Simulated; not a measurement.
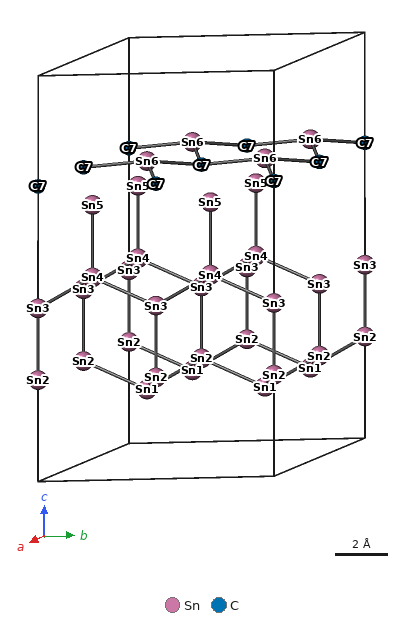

*The structure (ball-and-stick view of the 2 × 2 repeat of the cell, with the vacuum cut short, seen slightly off an axis; atoms are numbered from 1 in the order of the input).*

**Single-point calculation, with input and output: Sn₆C**

Sn₆C (slab, 7 atoms in the cell), computed with DFT, PBEsol, plane waves, PAW, no spin polarisation.

The structure derives from an entry of the Crystallography Open Database. Figures and captions count atoms from 1; the log counts them from 0 in places.

What the program printed:
```
Engine: dft, x86_64-unknown-linux-gnu
Pseudopotentials: kind: paw
Pseudopotential: Sn, paw, valence charge 14, recommended cutoff 420 eV (normal), Sn.paw
Pseudopotential: C, paw, valence charge 4, recommended cutoff 420 eV (normal), C.paw
Functional definition: PBEsol
  exchange = pbesol_x
  correlation = pbesol_c
Crystal: 7 atoms, lattice volume = 509.519 Å³
Basis set: ecut = 600 eV, 17005 PW (Γ), exchange–correlation on 160×160×900 points (64 copies of the dense FFT grid, shifted against one another)
Bands: 53, of which v1, the nominal top of the filled ones, is band 44 counted from 1 (43 counted from 0)
Symmetry: 6 space group operations
Space group: P3m1 (ITA 156), of the structure as read, at distance tolerance 8.0e-5 Å
k-points: 8 of 49 (time reversal used)
Non-local potential: Sn, projectors of the file, l = 0: 2, l = 1: 2, l = 2: 2, l = 3: 2
Non-local potential: C, projectors of the file, l = 0: 2, l = 1: 2, l = 2: 1
PAW form: soft (Blöchl's): semilocal exchange-correlation on the pseudo side does not see the compensation charge
PAW frozen core: Sn, regenerated for the run's functional, and the local potential with it (the file was generated under x = pbe(κ = 0.804, μ = 0.2195149727645171), c = pbe(β = 0.06672455060314922))
PAW frozen core: C, regenerated for the run's functional, and the local potential with it (the file was generated under x = pbe(κ = 0.804, μ = 0.2195149727645171), c = pbe(β = 0.06672455060314922))
PAW one-centre angular grid: Sn, 590 points (default); XC on 64 Gauss nodes
PAW one-centre angular grid: C, 110 points (default); XC on 64 Gauss nodes
Initial density: superposition of atomic densities (neutral atoms: chi_scale 0, normalization atom), corrected by the library's trained network
Initial wavefunctions: pseudopotential atomic-orbital guess
Functional: x = pbesol(κ = 0.804, μ = 0.12345679012345678), c = pbesol(β = 0.046)
SCF iter   1: F=—  HF=-35939.384842 eV  |F-HF|=—  |Δ(HF+E_count)|=         —  Δρ=8.20e-3  dr2=7.43e0  ethr=1.77e-3  p=-0.026 e·Å  D=-9.09e-3 V/Å  ΔV_dip=0.25 eV  dr2_dipole=3.72e0  V_vac-E_F(+/−)=4.51/4.26 eV  ⟨swp⟩=10.1  Hψ=1807  notcnv=0
efield: sawtooth ramp at fractional position 0.9531 (placed from the atoms, in the widest stretch of the axis that holds none; the zero of the levels goes with the place), width 0.0400; the density the first Hamiltonian is built on has a dipole p = -0.026 e·Å; the dipole correction subtracts the counter field D = -9.09e-3 V/Å, which shifts the + side's vacuum level by +0.25 eV against the − side's; the planar-averaged density in the ramp window peaks in size at 5.4e-6 e/Å³
preconditioner: auto → LDOS  [metal: Δε(μ)=0.071 eV  Ē_g=18.190 eV  σ=0.100 eV  W_gap=0.38  n_scr=82 (ndim 8)  ℏωp=15.4 eV  f_vac=0.545  D(μ)=0.48/eV (n_scr^D=2)  β→1.0]
SCF iter   2: F=—  HF=-35939.680832 eV  |F-HF|=—  |Δ(HF+E_count)|=   2.96e-1  Δρ=1.31e-2  dr2=2.38e1  ethr=1.77e-3  p=0.111 e·Å  D=3.96e-2 V/Å  ΔV_dip=-1.09 eV  dr2_dipole=1.28e1  V_vac-E_F(+/−)=3.77/4.86 eV  ⟨swp⟩=3.4  Hψ=611  notcnv=0  defer=17  recentre
SCF iter   3: F=—  HF=-35939.172220 eV  |F-HF|=—  |Δ(HF+E_count)|=   5.09e-1  Δρ=4.17e-3  dr2=2.44e0  ethr=1.77e-3  p=-0.002 e·Å  D=-6.55e-4 V/Å  ΔV_dip=0.02 eV  dr2_dipole=1.30e0  V_vac-E_F(+/−)=4.39/4.37 eV  ⟨swp⟩=3.1  Hψ=601  notcnv=0  defer=5
SCF iter   4: F=—  HF=-35939.112527 eV  |F-HF|=—  |Δ(HF+E_count)|=   5.97e-2  Δρ=4.50e-4  dr2=4.74e-3  ethr=1.77e-3  p=0.024 e·Å  D=8.45e-3 V/Å  ΔV_dip=-0.23 eV  dr2_dipole=1.73e-3  V_vac-E_F(+/−)=4.28/4.51 eV  ⟨swp⟩=1.5  Hψ=471  notcnv=0  defer=11
SCF iter   5: F=—  HF=-35939.112851 eV  |F-HF|=—  |Δ(HF+E_count)|=   3.24e-4  Δρ=5.93e-4  dr2=4.74e-2  ethr=5.39e-6  p=0.021 e·Å  D=7.62e-3 V/Å  ΔV_dip=-0.21 eV  dr2_dipole=2.74e-2  V_vac-E_F(+/−)=4.27/4.48 eV  ⟨swp⟩=2.4  Hψ=635  notcnv=0  defer=16
SCF iter   6: F=—  HF=-35939.112099 eV  |F-HF|=—  |Δ(HF+E_count)|=   7.52e-4  Δρ=1.06e-4  dr2=9.36e-4  ethr=5.39e-6  p=0.017 e·Å  D=6.15e-3 V/Å  ΔV_dip=-0.17 eV  dr2_dipole=4.96e-4  V_vac-E_F(+/−)=4.29/4.46 eV  ⟨swp⟩=1.0  Hψ=407  notcnv=0  defer=16
SCF iter   7: F=—  HF=-35939.112087 eV  |F-HF|=—  |Δ(HF+E_count)|=   1.20e-5  Δρ=2.36e-5  dr2=1.54e-5  ethr=1.06e-6  p=0.017 e·Å  D=6.02e-3 V/Å  ΔV_dip=-0.17 eV  dr2_dipole=3.75e-6  V_vac-E_F(+/−)=4.29/4.45 eV  ⟨swp⟩=1.0  Hψ=407  notcnv=0  defer=16
SCF iter   8: F=—  HF=-35939.112063 eV  |F-HF|=—  |Δ(HF+E_count)|=   2.35e-5  Δρ=8.76e-6  dr2=9.54e-7  ethr=1.75e-8  p=0.017 e·Å  D=6.02e-3 V/Å  ΔV_dip=-0.17 eV  dr2_dipole=4.33e-8  V_vac-E_F(+/−)=4.29/4.45 eV  ⟨swp⟩=2.4  Hψ=522  notcnv=0  defer=17
SCF iter   9: F=—  HF=-35939.112063 eV  |F-HF|=—  |Δ(HF+E_count)|=   6.40e-8  Δρ=3.30e-6  dr2=2.71e-7  ethr=1.14e-10  p=0.017 e·Å  D=6.01e-3 V/Å  ΔV_dip=-0.17 eV  dr2_dipole=8.73e-8  V_vac-E_F(+/−)=4.29/4.45 eV  ⟨swp⟩=17.4  Hψ=2342  notcnv=0
SCF iter  10: F=-35939.112063 eV  HF=-35939.112063 eV  |F-HF|=1.16e-7  |Δ(HF+E_count)|=   4.80e-8  Δρ=1.15e-6  dr2=8.67e-8  ethr=1.14e-10  p=0.017 e·Å  D=6.00e-3 V/Å  ΔV_dip=-0.17 eV  dr2_dipole=4.44e-8  V_vac-E_F(+/−)=4.29/4.45 eV  ⟨swp⟩=5.5  Hψ=1493  notcnv=0
SCF 1 converged in 10 iterations: F = -35939.112063 eV  dr2 = 8.67e-8
  greatest PAW one-centre occupation: 0.992 electrons in one spin orbital (limit 2), on the Sn atom at site 5 (counted from 0), in its partial waves of l = 2
```

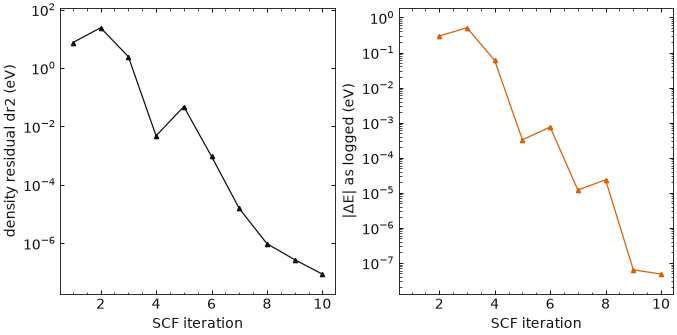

*Convergence of the self-consistent field: density residual dr2 and size of the energy change against the SCF iteration.*

The residual falls unevenly and jumps up by a factor of two or more 2 times on the way down.

```
SCF converged after 10 iterations
Free energy (F): -35939.112063 eV
Harris-Foulkes:  -35939.112063 eV  (|F-HF|=1.16e-7)
Internal energy: -35939.094405 eV  (E = F + TS)
E sigma→0 (E₀):  -35939.103234 eV
Entropy (-TS):   -0.017658 eV (-2.523 meV/atom)
Fermi energy:    0.577331 eV
Dipole field:    D = 0.006182 V/Å  (p = 0.017408 e·Å, saw-weighted, corrected)
Work function:   Φ+ = 4.2849 eV   Φ− = 4.4549 eV
Levels:          The Fermi level and band energies are counted from a zero that moves with the ramp; work functions are not
--- Per-component energies (eV) ---
  E_band       = -1348.819709
  E_kinetic    = 1193.701368
  E_local      = -65649.190284  (includes V_loc(G=0)·N_el)
  E_nonlocal   = -155.123237
  E_hartree    = 33012.761230
  E_xc         = -2315.515254
  E_vxc        = -630.611004  (∫ρ·V_xc dr)
  E_paw        = -24484.202925  (= ΣΔE_a)
  E_vpaw       = -2133.098473  (= ΣTr[D̂ρ^β])
  E_aug_tail   = -0.000001  (compensation charges beyond the density's cutoff)
  E_efield     = 0.000054  (sawtooth field / dipole correction)
  E_vefield    = -0.011877  (∫n·V_field dr)
  E_ewald      = 22456.744505
  E_core_change = 1.730139  (= ΣΔE_core)
  E_smearing   = -0.017658  (= −TS)
  E_closure    = -0.000000  (closes the sum)
  Σ components = -35939.112063   (vs F -35939.112063, Δ=0.00e0)
--- Forces (eV/Å), atoms counted from 1 ---
  atom   1  Sn    -0.00000000     0.00000000     0.05565905
  atom   2  Sn    -0.00000000     0.00000000    -0.21710642
  atom   3  Sn     0.00000000     0.00000000     0.16243913
  atom   4  Sn     0.00000000    -0.00000000     0.03451259
  atom   5  Sn     0.00000000     0.00000000    -0.09571424
  atom   6  Sn     0.00000000    -0.00000000     0.13195448
  atom   7  C      0.00000000     0.00000000    -0.07175761
  max |Σ_I F_I| component: 1.30e-5 eV/Å
--- Band table (eV; the first three rows and the last of 8) ---
  k-point 0: bands = ["-21.0337", "-21.0337", "-20.9867", "-20.9476", "-20.9476", "-20.9069", "-20.9036", "-20.9036", "-20.8411", "-20.8172", "-20.8172", "-20.8030", "-20.8030", "-20.7518", "-20.7518", "-20.6226", "-20.6192", "-20.6192", "-20.5630", "-20.5630", "-20.5269", "-20.5269", "-20.4937", "-20.4937", "-20.4322", "-20.3889", "-20.2707", "-20.2707", "-20.2183", "-20.2183", "-10.5702", "-9.3404", "-8.4823", "-5.6657", "-4.3249", "-3.6157", "-1.5784", "-1.2055", "-1.2055", "-0.1114", "-0.1114", "0.4144", "0.4144", "0.4928", "0.7764", "0.7764", "0.7915", "1.1916", "1.5882", "2.4283", "3.3956", "3.3956", "4.0292"]
  k-point 1: bands = ["-21.0325", "-21.0275", "-20.9837", "-20.9488", "-20.9416", "-20.9151", "-20.9085", "-20.8970", "-20.8398", "-20.8199", "-20.8167", "-20.7949", "-20.7948", "-20.7594", "-20.7506", "-20.6304", "-20.6244", "-20.6155", "-20.5791", "-20.5764", "-20.5201", "-20.5143", "-20.4928", "-20.4819", "-20.4317", "-20.3809", "-20.2891", "-20.2857", "-20.2125", "-20.2045", "-10.4005", "-9.1711", "-8.3105", "-5.7798", "-4.6670", "-3.7673", "-2.1653", "-1.7031", "-1.6047", "-1.1332", "-0.3799", "-0.2957", "-0.0722", "0.3188", "1.0396", "1.2060", "1.8884", "2.1203", "2.3136", "2.7776", "3.3942", "3.8200", "3.9277"]
  k-point 2: bands = ["-21.0296", "-21.0137", "-20.9750", "-20.9481", "-20.9313", "-20.9150", "-20.9089", "-20.8956", "-20.8401", "-20.8364", "-20.8223", "-20.7959", "-20.7752", "-20.7617", "-20.7464", "-20.6449", "-20.6326", "-20.6043", "-20.6041", "-20.5902", "-20.5164", "-20.4964", "-20.4941", "-20.4611", "-20.4439", "-20.3528", "-20.3188", "-20.3022", "-20.2153", "-20.1861", "-9.9076", "-8.6879", "-7.8279", "-6.4085", "-5.2983", "-4.3606", "-3.6141", "-2.3348", "-2.1962", "-1.5027", "-0.9116", "-0.5816", "-0.1885", "0.3635", "0.9629", "1.6024", "2.0811", "2.2855", "2.3372", "3.1004", "3.9672", "4.4269", "4.5326"]
  k-point 7: bands = ["-21.0273", "-21.0028", "-20.9610", "-20.9452", "-20.9214", "-20.9118", "-20.9009", "-20.8842", "-20.8599", "-20.8524", "-20.8396", "-20.7989", "-20.7567", "-20.7404", "-20.7229", "-20.6592", "-20.6514", "-20.6385", "-20.6352", "-20.5638", "-20.5424", "-20.4994", "-20.4537", "-20.4383", "-20.4251", "-20.3625", "-20.3430", "-20.2920", "-20.2676", "-20.1476", "-8.8763", "-7.7035", "-7.3259", "-6.7665", "-6.3584", "-5.9520", "-5.4274", "-2.3877", "-2.3528", "-1.8924", "-1.3309", "-0.6873", "-0.2794", "0.5531", "0.7088", "1.1254", "2.0671", "2.9395", "3.1715", "3.7083", "4.5240", "4.7243", "4.9154"]
```

The run was set up as follows.

Input file:
```yaml
crystal:
  lattice:
    - [4.6255804178, 0.0, 0.0]
    - [-2.3127902089, 4.0058701491, 0.0]
    - [0.0, 0.0, 27.4977338409]
  atoms:
    - { symbol: Sn, position: [0.3333333333, 0.6666666667, 0.3091163821] }
    - { symbol: Sn, position: [0.0, 0.0, 0.3434534898] }
    - { symbol: Sn, position: [0.0, 0.0, 0.4464648129] }
    - { symbol: Sn, position: [0.6666666667, 0.3333333333, 0.4805044911] }
    - { symbol: Sn, position: [0.6666666667, 0.3333333333, 0.5845830251] }
    - { symbol: Sn, position: [0.3333333333, 0.6666666667, 0.6370747309] }
    - { symbol: C, position: [0.0, 0.0, 0.6215373366] }
basis:
  ecutwfc: "600 eV"
  xc_grid: 4
kpoints:
  mp_grid: { grid: [7, 7, 1] }
hamiltonian:
  xc: pbesol
scf:
  occupations: { method: gaussian, width: 0.1 }
output:
  forces: true
  eigenvalues: true
efield:
  axis: 3
  dipole_correction: true
  ramp_width: 0.04
```

Launch command:
```bash
dft run input.yaml --threads 1 --pin off --max-ram 2560MiB --backend cpu --events-out ev --progress --plain --runs-dir out
```

Results in brief:

```csv
quantity,value
outcome,converged
electrons treated,88
free energy,−35939.1121 eV
Fermi energy,0.577 eV
gap on the k-point mesh,0.04 eV
largest force (length of the vector),0.217 eV/Å
hardware,"1 thread of Intel Xeon @ 2.50GHz (Skylake/Cascade Lake), 189 GiB of memory available, shared host"
wall time,73 s
peak memory,1.6 GiB
```

Remarks:

Settings chosen away from the usual ones: kpoints.mp_grid.grid set to [7, 7, 1] (from [9, 9, 1]); basis.ecutwfc set to 600 eV (from 420); basis.xc_grid set to 4. These settings are looser than, or depart from, a standard set-up, so the numbers are not reference values for this system.
